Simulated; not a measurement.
## Single-point calculation, with input and output: W

W (Fm-3m, 1 atom in the cell), computed with DFT LDA, scalar-relativistic, plane waves, PAW, no spin polarisation.

The structure derives from an entry of the Crystallography Open Database. Figures and captions count atoms from 1; the log counts them from 0 in places.

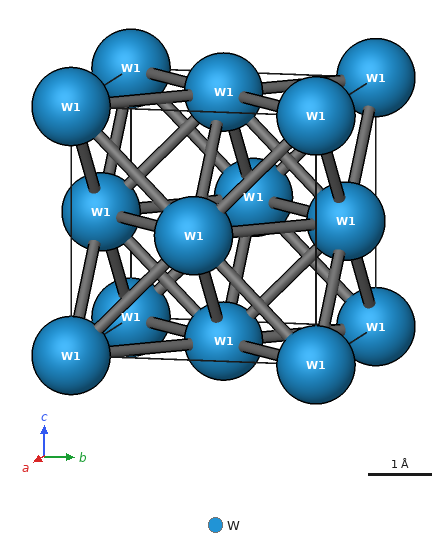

Figure 1. The structure (ball-and-stick view of the cell 4 times as large as that of the calculation, set on its symmetry axes, seen slightly off an axis; atoms are numbered from 1 in the order of the input). An atom can appear more than once, as a periodic image.

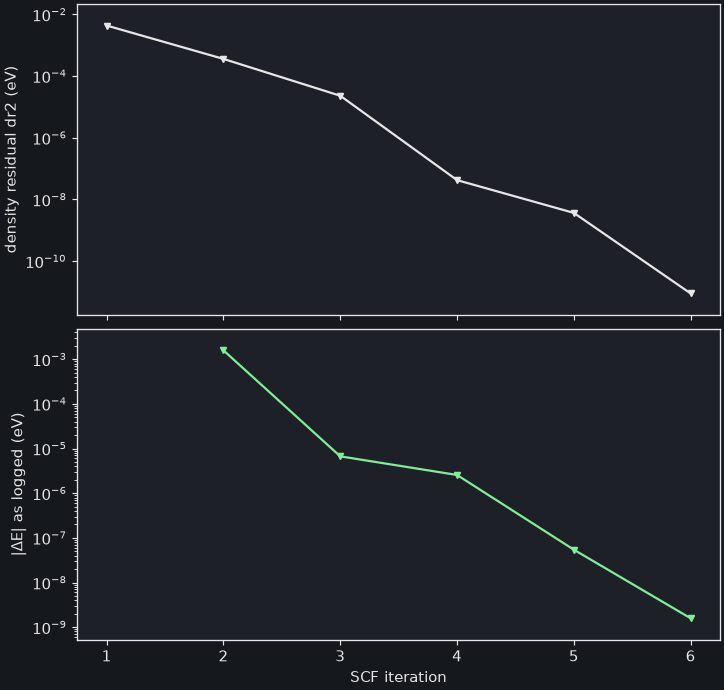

Figure 2. Convergence of the self-consistent field: density residual dr2 and size of the energy change against the SCF iteration. The residual falls at every step.

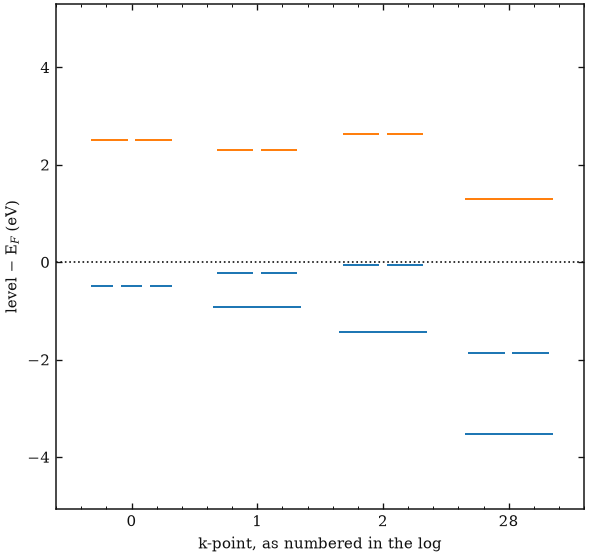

Figure 3. Kohn–Sham levels near the Fermi level (dotted) at the few k-points that the log prints; levels within 0.02 eV of each other stand side by side. The system is metallic on the full mesh.

These pictures come from the run below.

Input file:
```yaml
crystal:
  lattice:
    - [0.0, 2.03, 2.03]
    - [2.03, 0.0, 2.03]
    - [2.03, 2.03, 0.0]
  atoms:
    - { symbol: W, position: [0.0, 0.0, 0.0] }
basis:
  ecutwfc: 420
kpoints:
  mp_grid: { grid: [8, 8, 8] }
hamiltonian:
  xc: lda
scf:
  occupations: { method: gaussian, width: 0.1 }
output:
  forces: true
  stress: true
  eigenvalues: true
```

Launch command:
```bash
dft run input.yaml --threads 2 --pin off --max-ram 5120MiB --backend cpu --events-out ev --progress --plain --runs-dir out
```

Log:
```
Engine: dft, x86_64-unknown-linux-gnu
Pseudopotentials: kind: paw
Pseudopotential: W, paw, valence charge 14, recommended cutoff 420 eV (normal), W.paw
Functional definition: SPW92
  exchange = slater_x
  correlation = pw_c
Crystal: 1 atoms, lattice volume = 16.731 Å³
Basis set: ecut = 420 eV, 331 PW (Γ)
Bands: 11, of which v1, the nominal top of the filled ones, is band 7 counted from 1 (6 counted from 0)
Symmetry: 48 space group operations
Space group: Fm-3m (ITA 225), of the structure as read, at distance tolerance 2.6e-5 Å
k-points: 29 of 512
Non-local potential: W, projectors of the file, l = 0: 3, l = 1: 2, l = 2: 2, l = 3: 1
PAW form: soft (Blöchl's): semilocal exchange-correlation on the pseudo side does not see the compensation charge
PAW frozen core: W, regenerated for the run's functional, and the local potential with it (the file was generated under x = pbe(κ = 0.804, μ = 0.2195149727645171), c = pbe(β = 0.06672455060314922))
PAW one-centre angular grid: W, 590 points (default); XC on 64 Gauss nodes
Initial density: superposition of atomic densities (neutral atoms: chi_scale 0, normalization atom), corrected by the library's trained network
Initial wavefunctions: pseudopotential atomic-orbital guess
Functional: x = slater, c = lda
SCF iter   1: F=—  HF=-10129.303797 eV  |F-HF|=—  |Δ(HF+E_count)|=         —  Δρ=6.03e-3  dr2=4.35e-3  ethr=1.77e-3  ⟨swp⟩=5.0  Hψ=1723  notcnv=0
preconditioner: auto → none  [metal: Δε(μ)=0.045 eV  Ē_g=8.324 eV  σ=0.100 eV  W_gap=0.24  n_scr=0 (ndim 8)  ℏωp=22.2 eV  f_vac=0.000  D(μ)=1.88/eV (n_scr^D=26)]
SCF iter   2: F=—  HF=-10129.302221 eV  |F-HF|=—  |Δ(HF+E_count)|=   1.58e-3  Δρ=2.42e-3  dr2=3.60e-4  ethr=3.11e-5  ⟨swp⟩=1.3  Hψ=579  notcnv=0
SCF iter   3: F=—  HF=-10129.302214 eV  |F-HF|=—  |Δ(HF+E_count)|=   6.69e-6  Δρ=6.87e-4  dr2=2.30e-5  ethr=2.57e-6  ⟨swp⟩=1.0  Hψ=318  notcnv=0
SCF iter   4: F=—  HF=-10129.302216 eV  |F-HF|=—  |Δ(HF+E_count)|=   2.56e-6  Δρ=3.47e-5  dr2=4.23e-8  ethr=1.64e-7  ⟨swp⟩=1.0  Hψ=315  notcnv=0
iter 5 did not close the SCF: its close was put off for the readings that it lacked (scf_convergence_deferred on its scf_iter line)
SCF iter   5: F=-10129.302216 eV  HF=-10129.302217 eV  |F-HF|=2.92e-9  |Δ(HF+E_count)|=   5.43e-8  Δρ=4.58e-6  dr2=3.66e-9  ethr=3.02e-10  ⟨swp⟩=2.4  Hψ=518  notcnv=0
SCF iter   6: F=-10129.302217 eV  HF=-10129.302217 eV  |F-HF|=1.82e-12  |Δ(HF+E_count)|=   1.58e-9  Δρ=3.74e-7  dr2=8.94e-12  ethr=2.61e-11  ⟨swp⟩=1.9  Hψ=1036  notcnv=0
SCF 1 converged in 6 iterations: F = -10129.302217 eV  dr2 = 8.94e-12
  greatest PAW one-centre occupation: 1.000 electrons in one spin orbital (limit 2), on the W atom at site 0 (counted from 0), in its partial waves of l = 0
SCF converged after 6 iterations
Free energy (F): -10129.302217 eV
Harris-Foulkes:  -10129.302217 eV  (|F-HF|=1.82e-12)
Internal energy: -10129.292992 eV  (E = F + TS)
E sigma→0 (E₀):  -10129.297604 eV
Entropy (-TS):   -0.009225 eV (-9.225 meV/atom)
Fermi energy:    20.379871 eV
--- Per-component energies (eV) ---
  E_band       = -103.323196
  E_kinetic    = 448.332297
  E_local      = -643.951336  (includes V_loc(G=0)·N_el)
  E_nonlocal   = 6.390136
  E_hartree    = 226.780367
  E_xc         = -264.098449
  E_vxc        = -237.737671  (∫ρ·V_xc dr)
  E_paw        = -8309.433523  (= ΣΔE_a)
  E_vpaw       = -129.917318  (= ΣTr[D̂ρ^β])
  E_aug_tail   = -0.000055  (compensation charges beyond the density's cutoff)
  E_ewald      = -1593.595583
  E_core_change = 0.283153  (= ΣΔE_core)
  E_smearing   = -0.009225  (= −TS)
  E_closure    = -0.000000  (closes the sum)
  Σ components = -10129.302217   (vs F -10129.302217, Δ=0.00e0)
--- Forces (eV/Å), atoms counted from 1 ---
  atom   1  W      0.00000000     0.00000000    -0.00000000
  max |Σ_I F_I| component: 2.47e-32 eV/Å
--- Stress (GPa, compression-positive) ---
      -17.380804      -0.000000       0.000000
       -0.000000     -17.380804       0.000000
       -0.000000      -0.000000     -17.380804
  P = ⅓ Tr σ = -17.3808 GPa (-173.808 kbar)
--- Band table (eV; the first three rows and the last of 29) ---
  k-point 0: bands = ["-53.1728", "-16.8443", "-16.8443", "-16.8443", "11.6229", "19.8891", "19.8891", "19.8891", "22.8924", "22.8924", "33.3466"]
  k-point 1: bands = ["-53.1585", "-17.0117", "-16.8660", "-16.8660", "12.2739", "19.4514", "20.1638", "20.1638", "22.6819", "22.6819", "34.5311"]
  k-point 2: bands = ["-53.1238", "-17.4021", "-16.9178", "-16.9178", "13.8074", "18.9510", "20.3135", "20.3135", "23.0023", "23.0023", "33.5094"]
  k-point 28: bands = ["-53.0419", "-17.5539", "-17.5539", "-17.2516", "16.8444", "18.5064", "18.5064", "21.6753", "26.0498", "30.3093", "31.0049"]
```

Key numbers:

- outcome: converged
- space group (tolerance 0.01 Å): Fm-3m (225)
- electrons treated: 14
- free energy: −10129.3022 eV
- Fermi energy: 20.380 eV
- gap on the k-point mesh: none (metallic)
- pressure: −17.38 GPa
- largest force (length of the vector): under 0.001 eV/Å
- hardware: 2 threads of Intel Xeon @ 2.50GHz (Skylake/Cascade Lake), 189 GiB of memory available, shared host
- wall time: 1.4 s (CPU time 1.4 s)
- peak memory: 0.27 GiB

Notes:

Spin–orbit coupling is left out, which matters for W. The cell is under a tension of 17.4 GPa at this level, so it is not at its equilibrium volume.
